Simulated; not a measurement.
# TaSb4Au: what a guessed cell relaxes into, part 2 of 2

Where does this trial cell of TaSb4Au go when cell and atoms are let free?

DFT PBE, scalar-relativistic, plane waves, PAW. The steps go on from the part before.

### Step 3. Full relaxation

File input.yaml:

```yaml
crystal:
  lattice:
    - [0.0, 4.18391898, 4.18391898]
    - [4.18391898, 0.0, 4.18391898]
    - [4.18391898, 4.18391898, 0.0]
  atoms:
    - { symbol: Ta, position: [0.0, 0.0, 0.0] }
    - { symbol: Sb, position: [0.87482896, 0.37505701, 0.37505701] }
    - { symbol: Sb, position: [0.37505701, 0.37505701, 0.37505701] }
    - { symbol: Sb, position: [0.37505701, 0.87482896, 0.37505701] }
    - { symbol: Sb, position: [0.37505701, 0.37505701, 0.87482896] }
    - { symbol: Au, position: [0.75, 0.75, 0.75] }
basis:
  ecutwfc: 420
kpoints:
  mp_grid: { grid: [8, 8, 8] }
hamiltonian:
  xc: pbe
scf:
  occupations: { method: gaussian, width: 0.1 }
output:
  forces: true
  stress: true
  eigenvalues: true
relax:
  adjacent_minimum: "off"
  f_tol: 0.01
  max_steps: 80
  cell: { stress_tol: 0.05 }
```

On the command line:

```sh
> dft run input.yaml --threads 1 --pin off --max-ram 2560MiB --backend cpu --events-out ev --progress --plain --runs-dir out
```

What it wrote:

```text
Warning: RAYON_NUM_THREADS=1 ignored (pool sized by the plan → 1); use --threads N
Engine: dft, aarch64-unknown-linux-gnu
Pseudopotentials: kind: paw
Pseudopotential: Ta, paw, valence charge 13, recommended cutoff 420 eV (normal), Ta.paw
Pseudopotential: Sb, paw, valence charge 15, recommended cutoff 420 eV (normal), Sb.paw
Pseudopotential: Au, paw, valence charge 19, recommended cutoff 420 eV (normal), Au.paw
Functional definition: PBE
  parameter kappa = 0.804
  parameter beta = 0.06672455060314922
  exchange = pbe_x(kappa = kappa, mu = beta*pi^2/3)
  correlation = pbe_c(beta = beta)
Crystal: 6 atoms, lattice volume = 146.480 Å³
Basis set: ecut = 420 eV, 2837 PW (Γ), exchange–correlation on 80×80×80 points (8 copies of the dense FFT grid, shifted against one another)
Bands: 56, of which v1, the nominal top of the filled ones, is band 46 counted from 1 (45 counted from 0)
Symmetry: 24 space group operations
Space group: F-43m (ITA 216), of the structure as read, at distance tolerance 5.3e-5 Å
k-points: 29 of 512 (time reversal used)
Non-local potential: Ta, projectors of the file, l = 0: 3, l = 1: 2, l = 2: 2, l = 3: 1
Non-local potential: Sb, projectors of the file, l = 0: 2, l = 1: 2, l = 2: 2, l = 3: 2
Non-local potential: Au, projectors of the file, l = 0: 3, l = 1: 2, l = 2: 2, l = 3: 1
PAW form: soft (Blöchl's): semilocal exchange-correlation on the pseudo side does not see the compensation charge
PAW one-centre angular grid: Ta, 590 points (default); XC on 64 Gauss nodes
PAW one-centre angular grid: Sb, 590 points (default); XC on 64 Gauss nodes
PAW one-centre angular grid: Au, 590 points (default); XC on 64 Gauss nodes
Initial density: superposition of atomic densities (neutral atoms: chi_scale 0, normalization atom), corrected by the library's trained network
Initial wavefunctions: pseudopotential atomic-orbital guess
Functional: x = pbe(κ = 0.804, μ = 0.2195149727645171), c = pbe(β = 0.06672455060314922)
SCF iter   1: F=—  HF=-49013.945759 eV  |F-HF|=—  |Δ(HF+E_count)|=         —  Δρ=3.37e-3  dr2=2.67e-2  ethr=1.77e-3  ⟨swp⟩=6.8  Hψ=6265  notcnv=0
preconditioner: auto → Kerker (q_TF=auto, 2.525 Å⁻¹)  [metal: Δε(μ)=0.051 eV  Ē_g=6.685 eV  σ=0.100 eV  W_gap=0.28  n_scr=50 (ndim 8)  ℏωp=18.4 eV  f_vac=0.000  D(μ)=4.31/eV (n_scr^D=26)]
SCF iter   2: F=—  HF=-49013.944741 eV  |F-HF|=—  |Δ(HF+E_count)|=   1.02e-3  Δρ=1.99e-3  dr2=9.31e-3  ethr=2.91e-5  ⟨swp⟩=1.6  Hψ=1989  notcnv=0
SCF iter   3: F=—  HF=-49013.944110 eV  |F-HF|=—  |Δ(HF+E_count)|=   6.31e-4  Δρ=3.73e-4  dr2=3.46e-4  ethr=1.01e-5  ⟨swp⟩=2.0  Hψ=1738  notcnv=0
SCF iter   4: F=—  HF=-49013.944095 eV  |F-HF|=—  |Δ(HF+E_count)|=   1.56e-5  Δρ=1.63e-4  dr2=7.03e-5  ethr=3.76e-7  ⟨swp⟩=2.0  Hψ=1854  notcnv=0
SCF iter   5: F=—  HF=-49013.944095 eV  |F-HF|=—  |Δ(HF+E_count)|=   1.67e-7  Δρ=3.10e-5  dr2=3.25e-6  ethr=7.64e-8  ⟨swp⟩=2.0  Hψ=1861  notcnv=0
SCF iter   6: F=—  HF=-49013.944094 eV  |F-HF|=—  |Δ(HF+E_count)|=   3.46e-7  Δρ=1.06e-5  dr2=2.47e-7  ethr=3.53e-9  ⟨swp⟩=2.0  Hψ=2101  notcnv=0
SCF iter   7: F=-49013.944094 eV  HF=-49013.944094 eV  |F-HF|=8.38e-9  |Δ(HF+E_count)|=   1.50e-9  Δρ=2.69e-6  dr2=1.25e-8  ethr=1.09e-10  ⟨swp⟩=9.4  Hψ=6630  notcnv=0
SCF 1 converged in 7 iterations: F = -49013.944094 eV  dr2 = 1.25e-8
relax step   1: F+E_penalty+E_count = -49013.94409420 eV  Δ(F+E_penalty+E_count) = +0.000e0 eV  max|allowed force component| = 7.449e-2 eV/Å  Δτ_max = 0.0000 Å  P = +3.219 GPa  Ω = 146.480 Å³  (7 SCF iters, dr2 threshold 1.00e-7 eV, accepted)
Crystal: 6 atoms, lattice volume = 157.802 Å³
Basis set: ecut = 420 eV, 3119 PW (Γ), exchange–correlation on 80×80×80 points (8 copies of the dense FFT grid, shifted against one another)
Initial density: handed on by an earlier stage of this run
Initial wavefunctions: those handed on with the density
iter 1 solved again at ethr=6.30e-4 eV; its pass at ethr=3.10e-3 eV (dr2=5.79e-1 eV) is discarded
SCF iter   1: F=—  HF=-49014.041646 eV  |F-HF|=—  |Δ(HF+E_count)|=         —  Δρ=1.04e-2  dr2=5.85e-1  ethr=6.30e-4  ⟨swp⟩=1.0  Hψ=7409  notcnv=0
preconditioner: auto → Kerker (q_TF=auto, 2.494 Å⁻¹)  [metal: Δε(μ)=0.005 eV  Ē_g=6.423 eV  σ=0.100 eV  W_gap=0.03  n_scr=50 (ndim 8)  ℏωp=17.7 eV  f_vac=0.000  D(μ)=5.05/eV (n_scr^D=26)]
SCF iter   2: F=—  HF=-49013.988167 eV  |F-HF|=—  |Δ(HF+E_count)|=   5.35e-2  Δρ=5.16e-3  dr2=1.58e-1  ethr=6.30e-4  ⟨swp⟩=1.0  Hψ=1624  notcnv=0
SCF iter   3: F=—  HF=-49013.968212 eV  |F-HF|=—  |Δ(HF+E_count)|=   2.00e-2  Δρ=8.67e-4  dr2=2.58e-3  ethr=1.71e-4  ⟨swp⟩=1.6  Hψ=1774  notcnv=0  defer=1
SCF iter   4: F=—  HF=-49013.967932 eV  |F-HF|=—  |Δ(HF+E_count)|=   2.79e-4  Δρ=2.14e-4  dr2=2.35e-4  ethr=2.81e-6  ⟨swp⟩=2.0  Hψ=3126  notcnv=0  defer=1
SCF iter   5: F=—  HF=-49013.967874 eV  |F-HF|=—  |Δ(HF+E_count)|=   5.85e-5  Δρ=5.54e-5  dr2=9.11e-6  ethr=2.55e-7  ⟨swp⟩=2.0  Hψ=1930  notcnv=0  defer=1
SCF iter   6: F=—  HF=-49013.967874 eV  |F-HF|=—  |Δ(HF+E_count)|=   6.48e-8  Δρ=1.76e-5  dr2=7.07e-7  ethr=6.52e-10  ⟨swp⟩=9.4  Hψ=7385  notcnv=0
SCF iter   7: F=-49013.967874 eV  HF=-49013.967874 eV  |F-HF|=5.32e-9  |Δ(HF+E_count)|=   3.91e-8  Δρ=4.84e-6  dr2=3.17e-8  ethr=6.52e-10  ⟨swp⟩=4.8  Hψ=4963  notcnv=0
SCF 2 converged in 7 iterations: F = -49013.967874 eV  dr2 = 3.17e-8
relax step   2: F+E_penalty+E_count = -49013.96787385 eV  Δ(F+E_penalty+E_count) = -2.378e-2 eV  max|allowed force component| = 1.231e-1 eV/Å  Δτ_max = 0.0149 Å  P = -1.976 GPa  Ω = 157.802 Å³  energy of the carried Pulay correction = -2.995e-3 eV  (7 SCF iters, dr2 threshold 6.00e-7 eV, accepted)
Crystal: 6 atoms, lattice volume = 153.316 Å³
Basis set: ecut = 420 eV, 2975 PW (Γ), exchange–correlation on 80×80×80 points (8 copies of the dense FFT grid, shifted against one another)
iter 1 solved again at ethr=8.19e-5 eV; its pass at ethr=3.10e-3 eV (dr2=7.54e-2 eV) is discarded
SCF iter   1: F=—  HF=-49014.014543 eV  |F-HF|=—  |Δ(HF+E_count)|=         —  Δρ=3.89e-3  dr2=7.52e-2  ethr=8.19e-5  ⟨swp⟩=1.0  Hψ=8356  notcnv=0
preconditioner: auto → Kerker (q_TF=auto, 2.506 Å⁻¹)  [metal: Δε(μ)=0.025 eV  Ē_g=6.377 eV  σ=0.100 eV  W_gap=0.14  n_scr=50 (ndim 8)  ℏωp=18.0 eV  f_vac=0.000  D(μ)=4.79/eV (n_scr^D=26)]
SCF iter   2: F=—  HF=-49014.007713 eV  |F-HF|=—  |Δ(HF+E_count)|=   6.83e-3  Δρ=1.97e-3  dr2=2.12e-2  ethr=8.18e-5  ⟨swp⟩=1.0  Hψ=1624  notcnv=0
SCF iter   3: F=—  HF=-49014.004914 eV  |F-HF|=—  |Δ(HF+E_count)|=   2.80e-3  Δρ=3.16e-4  dr2=5.11e-4  ethr=2.30e-5  ⟨swp⟩=1.8  Hψ=1682  notcnv=0
SCF iter   4: F=—  HF=-49014.004821 eV  |F-HF|=—  |Δ(HF+E_count)|=   9.29e-5  Δρ=1.05e-4  dr2=3.71e-5  ethr=5.55e-7  ⟨swp⟩=2.0  Hψ=1964  notcnv=0
SCF iter   5: F=—  HF=-49014.004812 eV  |F-HF|=—  |Δ(HF+E_count)|=   8.73e-6  Δρ=3.80e-5  dr2=2.82e-6  ethr=4.04e-8  ⟨swp⟩=2.0  Hψ=2952  notcnv=0
SCF iter   6: F=-49014.004812 eV  HF=-49014.004812 eV  |F-HF|=8.44e-10  |Δ(HF+E_count)|=   1.76e-7  Δρ=5.40e-6  dr2=5.77e-8  ethr=6.52e-10  ⟨swp⟩=7.1  Hψ=6520  notcnv=0
SCF 3 converged in 6 iterations: F = -49014.004812 eV  dr2 = 5.77e-8
relax step   3: F+E_penalty+E_count = -49014.00481169 eV  Δ(F+E_penalty+E_count) = -3.694e-2 eV  max|allowed force component| = 6.842e-3 eV/Å  Δτ_max = 0.0098 Å  P = -0.190 GPa  Ω = 153.316 Å³  energy of the carried Pulay correction = -1.835e-3 eV  (6 SCF iters, dr2 threshold 6.00e-7 eV, accepted)
Crystal: 6 atoms, lattice volume = 152.853 Å³
iter 1 solved again at ethr=8.68e-7 eV; its pass at ethr=3.10e-3 eV (dr2=7.99e-4 eV) is discarded
SCF iter   1: F=—  HF=-49014.005313 eV  |F-HF|=—  |Δ(HF+E_count)|=         —  Δρ=4.13e-4  dr2=8.70e-4  ethr=8.68e-7  ⟨swp⟩=2.9  Hψ=6860  notcnv=0
preconditioner: auto → Kerker (q_TF=auto, 2.507 Å⁻¹)  [metal: Δε(μ)=0.024 eV  Ē_g=6.437 eV  σ=0.100 eV  W_gap=0.14  n_scr=50 (ndim 8)  ℏωp=18.0 eV  f_vac=0.000  D(μ)=4.74/eV (n_scr^D=26)]
SCF iter   2: F=—  HF=-49014.005248 eV  |F-HF|=—  |Δ(HF+E_count)|=   6.51e-5  Δρ=2.05e-4  dr2=2.39e-4  ethr=8.68e-7  ⟨swp⟩=1.0  Hψ=1624  notcnv=0
SCF iter   3: F=—  HF=-49014.005215 eV  |F-HF|=—  |Δ(HF+E_count)|=   3.32e-5  Δρ=3.35e-5  dr2=6.65e-6  ethr=2.60e-7  ⟨swp⟩=1.4  Hψ=1652  notcnv=0
SCF iter   4: F=—  HF=-49014.005200 eV  |F-HF|=—  |Δ(HF+E_count)|=   1.53e-5  Δρ=1.30e-5  dr2=6.19e-7  ethr=7.23e-9  ⟨swp⟩=2.0  Hψ=1927  notcnv=0
iter 5 did not close the SCF: its close was put off for the readings that it lacked (scf_convergence_deferred on its scf_iter line)
SCF iter   5: F=-49014.005199 eV  HF=-49014.005200 eV  |F-HF|=1.56e-8  |Δ(HF+E_count)|=   1.62e-7  Δρ=3.81e-6  dr2=2.86e-8  ethr=6.72e-10  ⟨swp⟩=2.0  Hψ=2875  notcnv=0
SCF iter   6: F=-49014.005200 eV  HF=-49014.005200 eV  |F-HF|=7.49e-10  |Δ(HF+E_count)|=   1.15e-9  Δρ=9.94e-7  dr2=1.65e-9  ethr=3.11e-11  ⟨swp⟩=2.2  Hψ=5194  notcnv=0
SCF 4 converged in 6 iterations: F = -49014.005200 eV  dr2 = 1.65e-9
relax step   4: F+E_penalty+E_count = -49014.00519951 eV  Δ(F+E_penalty+E_count) = -3.878e-4 eV  max|allowed force component| = 7.133e-4 eV/Å  Δτ_max = 0.0006 Å  P = +0.014 GPa  Ω = 152.853 Å³  energy of the carried Pulay correction = -1.714e-3 eV  (6 SCF iters, dr2 threshold 9.00e-8 eV, accepted)
Basis set: ecut = 420 eV, 2975 PW (Γ), exchange–correlation on 90×90×90 points (8 copies of the dense FFT grid, shifted against one another)
Initial wavefunctions: pseudopotential atomic-orbital guess (no wavefunctions were taken with the density)
iter 1 solved again at ethr=2.78e-7 eV; its pass at ethr=3.10e-3 eV (dr2=2.56e-4 eV) is discarded
SCF iter   1: F=—  HF=-49014.006521 eV  |F-HF|=—  |Δ(HF+E_count)|=         —  Δρ=1.80e-4  dr2=1.67e-6  ethr=2.78e-7  ⟨swp⟩=3.0  Hψ=10069  notcnv=0
preconditioner: auto → Kerker (q_TF=auto, 2.507 Å⁻¹)  [metal: Δε(μ)=0.024 eV  Ē_g=6.442 eV  σ=0.100 eV  W_gap=0.14  n_scr=50 (ndim 8)  ℏωp=18.0 eV  f_vac=0.000  D(μ)=4.73/eV (n_scr^D=26)]
SCF iter   2: F=—  HF=-49014.006770 eV  |F-HF|=—  |Δ(HF+E_count)|=   2.49e-4  Δρ=9.13e-5  dr2=4.18e-7  ethr=1.82e-9  ⟨swp⟩=2.0  Hψ=2944  notcnv=0
SCF iter   3: F=—  HF=-49014.006830 eV  |F-HF|=—  |Δ(HF+E_count)|=   5.99e-5  Δρ=4.59e-6  dr2=2.33e-9  ethr=4.55e-10  ⟨swp⟩=2.0  Hψ=2908  notcnv=0
SCF iter   4: F=—  HF=-49014.006830 eV  |F-HF|=—  |Δ(HF+E_count)|=   1.28e-7  Δρ=4.77e-7  dr2=2.05e-10  ethr=2.53e-12  ⟨swp⟩=2.0  Hψ=2964  notcnv=0
iter 5 did not close the SCF: its close was put off for the readings that it lacked (scf_convergence_deferred on its scf_iter line)
SCF iter   5: F=-49014.006830 eV  HF=-49014.006830 eV  |F-HF|=7.28e-12  |Δ(HF+E_count)|=  6.48e-10  Δρ=7.01e-8  dr2=1.30e-11  ethr=1.00e-12  ⟨swp⟩=1.0  Hψ=1624  notcnv=0
SCF iter   6: F=-49014.006830 eV  HF=-49014.006830 eV  |F-HF|=1.46e-11  |Δ(HF+E_count)|=    0.00e0  Δρ=2.52e-8  dr2=9.85e-13  ethr=1.00e-12  ⟨swp⟩=3.1  Hψ=5263  notcnv=0
SCF 5 converged in 6 iterations: F = -49014.006830 eV  dr2 = 9.85e-13
relax step   5: F+E_penalty+E_count = -49014.00683042 eV  Δ(F+E_penalty+E_count) = -1.631e-3 eV  max|allowed force component| = 7.290e-4 eV/Å  Δτ_max = 0.0000 Å  P = +0.009 GPa  Ω = 152.853 Å³  stress off target by 8.80e-3 GPa  SCF on the basis re-selected at this cell (its energy is not comparable with the rows above)  (6 SCF iters)
basis re-selected at this cell: Δ(F+E_penalty+E_count) = -1.631e-3 eV, ΔP = -0.005 GPa vs the last step (what re-selecting the basis moved, of the pressure what is left beyond the Pulay correction that the steps carried, after the strain that the cell walked since its last selection, with what the two solves' SCF thresholds leave and, on support functions, any second-order correction that the steps lacked; it is no measure of the basis error at this ecutwfc). The dense FFT grid was sized anew with the basis: this SCF ran on 45×45×45 points, the steps before it on 40×40×40, so part of this shift can come from that change (see relax.cell in the input reference). This SCF's stress stands 8.80e-3 GPa from its target on what of the cell is left free (relax.cell.stress_tol is 5.00e-2 GPa) and its largest allowed force component is 7.29e-4 eV/Å (relax.f_tol is 1.00e-2 eV/Å): within both
SCF converged after 6 iterations
Free energy (F): -49014.006830 eV
Harris-Foulkes:  -49014.006830 eV  (|F-HF|=1.46e-11)
Internal energy: -49013.983167 eV  (E = F + TS)
E sigma→0 (E₀):  -49013.994999 eV
Entropy (-TS):   -0.023663 eV (-3.944 meV/atom)
Fermi energy:    12.708531 eV
--- Per-component energies (eV) ---
  E_band       = -1067.838274
  E_kinetic    = 1794.098737
  E_local      = -8901.660091  (includes V_loc(G=0)·N_el)
  E_nonlocal   = 1535.174399
  E_hartree    = 3905.863464
  E_xc         = -997.554868
  E_vxc        = -860.467831  (∫ρ·V_xc dr)
  E_paw        = -36401.393423  (= ΣΔE_a)
  E_vpaw       = -2446.712005  (= ΣTr[D̂ρ^β])
  E_aug_tail   = 0.001559  (compensation charges beyond the density's cutoff)
  E_ewald      = -9948.512945
  E_smearing   = -0.023663  (= −TS)
  E_closure    = 0.000000  (closes the sum)
  Σ components = -49014.006830   (vs F -49014.006830, Δ=0.00e0)
--- Forces (eV/Å), atoms counted from 1 ---
  atom   1  Ta    -0.00000000     0.00000000     0.00000000
  atom   2  Sb    -0.00072899     0.00072899     0.00072899
  atom   3  Sb    -0.00072899    -0.00072899    -0.00072899
  atom   4  Sb     0.00072899    -0.00072899     0.00072899
  atom   5  Sb     0.00072899     0.00072899    -0.00072899
  atom   6  Au     0.00000000    -0.00000000    -0.00000000
  max |Σ_I F_I| component: 3.77e-17 eV/Å
--- Stress (GPa, compression-positive) ---
        0.008799       0.000000       0.000000
        0.000000       0.008799      -0.000000
        0.000000      -0.000000       0.008799
  P = ⅓ Tr σ = 0.0088 GPa (0.088 kbar)
--- Band table (eV; the first three rows and the last of 29) ---
  k-point 0: bands = ["-92.0170", "-56.5499", "-43.4635", "-43.4635", "-43.4635", "-22.9302", "-22.9302", "-22.9302", "-16.9231", "-16.8543", "-16.8543", "-16.8543", "-16.8509", "-16.8509", "-16.7112", "-16.7112", "-16.7112", "-16.6619", "-16.6619", "-16.6619", "-16.6598", "-16.6598", "-16.6598", "-16.6543", "-16.6543", "-16.5858", "-16.5858", "-16.5858", "-0.5419", "4.6931", "4.6931", "4.6931", "5.4255", "7.7000", "7.7000", "7.7000", "8.3830", "8.3830", "9.7754", "9.7931", "9.7931", "9.7931", "10.6477", "10.6477", "13.3243", "13.3243", "13.3243", "13.6190", "14.4104", "14.4104", "14.5250", "14.5250", "14.5250", "16.6531", "16.6531", "16.6531"]
  k-point 1: bands = ["-92.0170", "-56.5499", "-43.4635", "-43.4635", "-43.4635", "-22.9302", "-22.9302", "-22.9302", "-16.9169", "-16.8522", "-16.8522", "-16.8519", "-16.8433", "-16.8433", "-16.7113", "-16.7093", "-16.7093", "-16.6682", "-16.6639", "-16.6639", "-16.6619", "-16.6605", "-16.6605", "-16.6552", "-16.6552", "-16.5940", "-16.5940", "-16.5858", "-0.4640", "3.9240", "4.6289", "4.6289", "6.0936", "7.7263", "7.8144", "7.8144", "8.4940", "8.4940", "9.6561", "9.7618", "9.7618", "10.3093", "10.6249", "10.6249", "12.5505", "13.1664", "13.1664", "13.7756", "14.1015", "14.1015", "15.0610", "15.0610", "15.4274", "16.2944", "16.2944", "16.6861"]
  k-point 2: bands = ["-92.0170", "-56.5499", "-43.4635", "-43.4635", "-43.4635", "-22.9302", "-22.9302", "-22.9302", "-16.9023", "-16.8505", "-16.8505", "-16.8424", "-16.8177", "-16.8177", "-16.7120", "-16.7041", "-16.7041", "-16.6917", "-16.6730", "-16.6730", "-16.6628", "-16.6628", "-16.6619", "-16.6564", "-16.6564", "-16.6148", "-16.6148", "-16.5858", "-0.2417", "2.9691", "4.4911", "4.4911", "6.4577", "8.0420", "8.0420", "8.3386", "8.8262", "8.8262", "9.5537", "9.6712", "9.6712", "10.6307", "10.6307", "11.0600", "12.0931", "12.7977", "12.7977", "13.8101", "13.9240", "13.9240", "15.0091", "15.0522", "15.0522", "16.1318", "16.1318", "16.7691"]
  k-point 28: bands = ["-92.0170", "-56.5499", "-43.4635", "-43.4635", "-43.4635", "-22.9302", "-22.9302", "-22.9302", "-16.8300", "-16.8293", "-16.8290", "-16.8277", "-16.7577", "-16.7543", "-16.7426", "-16.7379", "-16.6991", "-16.6986", "-16.6948", "-16.6937", "-16.6704", "-16.6704", "-16.6645", "-16.6634", "-16.6595", "-16.6591", "-16.6391", "-16.6385", "0.9817", "1.0929", "3.8620", "3.8837", "8.1935", "8.1943", "8.4327", "8.4995", "9.2875", "9.4111", "9.4944", "9.5262", "9.7470", "11.2846", "11.3126", "11.3410", "12.1326", "12.4707", "12.9409", "13.4008", "13.4218", "14.0076", "14.7035", "14.9166", "15.0467", "15.1481", "16.2100", "16.4556"]
--- Relaxed structure (4 steps of the walk, 4 accepted, 1 SCFs on fresh bases) ---
  F+E_penalty+E_count = -49014.00683042 eV   max|allowed force component| = 7.290e-4 eV/Å   (the final SCF, on the basis selected at the relaxed cell)
  cell:  # Å, volume = 152.8530 Å³
    - [7.643058049343389e-35, 4.243731947156094, 4.243731947156094]
    - [4.243731947156094, 6.114446439474707e-34, 4.243731947156094]
    - [4.243731947156094, 4.243731947156094, -2.2164868343095814e-33]
  atoms:
    - { symbol: Ta, position: [-5.535890909191908e-17, -5.535890909191907e-17, -5.552734720352789e-17] }
    - { symbol: Sb, position: [0.875760868945133, 0.3747463770182889, 0.37474637701828883] }
    - { symbol: Sb, position: [0.3747463770182889, 0.3747463770182889, 0.3747463770182889] }
    - { symbol: Sb, position: [0.3747463770182889, 0.875760868945133, 0.37474637701828883] }
    - { symbol: Sb, position: [0.3747463770182889, 0.3747463770182889, 0.875760868945133] }
    - { symbol: Au, position: [0.7500000000000001, 0.7500000000000001, 0.7500000000000001] }
```

Run time: 1.8 min. Hardware: 1 thread of Arm Neoverse V2, shared host; peak memory 0.52 GiB.

Step by step:

| step | E - E(step 1) (eV/cell) | largest force component (eV/Å) | pressure (GPa) | volume (Å³) |
| --- | --- | --- | --- | --- |
| 1 | 0.0000 | 0.0745 | 3.22 | 146.48 |
| 2 | -0.0238 | 0.1231 | -1.98 | 157.80 |
| 3 | -0.0607 | 0.0068 | -0.19 | 153.32 |
| 4 | -0.0611 | 0.0007 | 0.01 | 152.85 |
| 5 | -0.0627 | 0.0007 | 0.01 | 152.85 |

Step 1 is the start. Step 5 repeats the geometry before it on a plane-wave basis chosen anew for that cell, so its energy need not be comparable with the rows above.

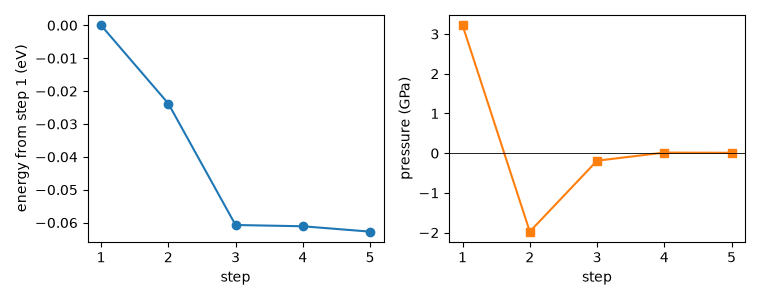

Energy and pressure along the relaxation.

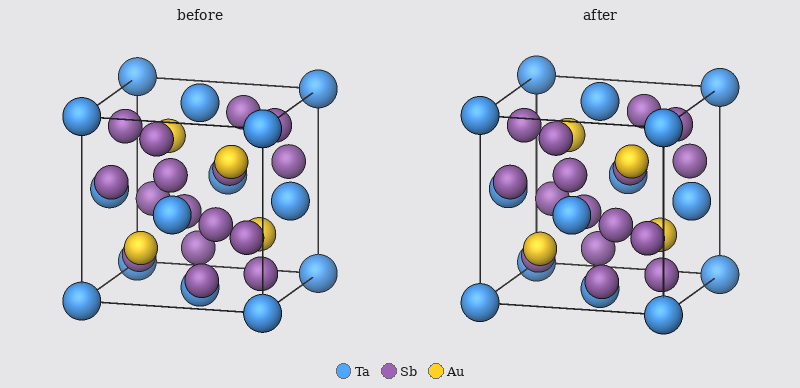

Before and after, at one scale.

Lengths and angles in the start's conventional setting:

|  | before | after | change |
| --- | --- | --- | --- |
| a (Å) | 8.368 | 8.487 | +1.4 % |
| b (Å) | 8.368 | 8.487 | +1.4 % |
| c (Å) | 8.368 | 8.487 | +1.4 % |
| volume (Å³/atom) | 24.41 | 25.48 | +4.4 % |
| shortest distance (Å) | 2.957 | 2.995 | +1.3 % |
| space group (0.01 Å) | F-43m | F-43m | same |

Forces and stress were held to the start's 24 operations: a distortion of lower symmetry was not tested.

### Step 4. Results

The summary covers parts 1 to 2. Changes of volume or cell count from the first structure of part 1.

| quantity | value |
| --- | --- |
| symmetry at the end (tolerance 0.05 Å) | space group F-43m (No. 216) |
| conventional cell | a = 8.487 Å, b = 8.487 Å, c = 8.487 Å, α = 90.00°, β = 90.00°, γ = 90.00° |
| volume | 25.48 Å³/atom |
| energy over the elements | +0.92 eV/atom |
| gap on the mesh | none (metal) |

**Reading.** The space group F-43m (No. 216) is kept, and the volume per atom grows by 4.4 % from the first guess. With a positive formation energy it can't be a ground state. No finished test with a distortion of lower symmetry is shown, so the end may be a saddle point. Spin-orbit coupling is left out for Au, Sb, Ta.
